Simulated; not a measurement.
# Relaxation around B on the O site in MgO

B on the O site in MgO, a crystal with space group Fm3̄m: neutral, in a supercell of 54 atoms whose total spin moment was set to 3 μB. The atoms were relaxed with r²SCAN.

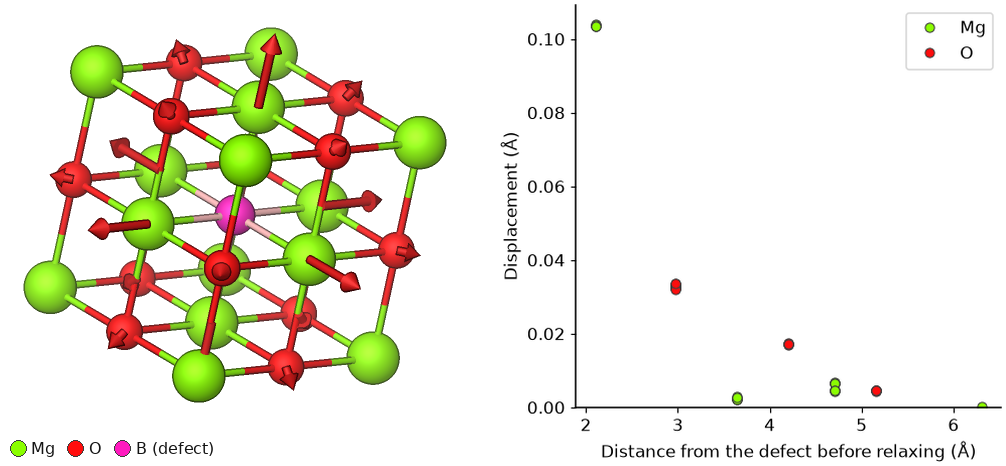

Left: the surroundings of the defect before relaxing, with arrows 14 times as long as the displacements. Right: how far each other atom moves.

The nearest neighbours of the B atom are six Mg. Their distance from it grows from 2.10 to 2.21 Å on average. The largest displacement of another atom is 0.10 Å; beyond 4.5 Å, half the shortest distance between a defect and its periodic image, no atom moves by more than 0.01 Å.

Cost of the run (relaxation of atoms, r2SCAN, spin-polarised, Mg27BO26, 54 atoms, k-mesh 1×1×1, cutoff 500 eV): 1.9 min of wall time on 4 threads of Arm Neoverse V2, shared host.
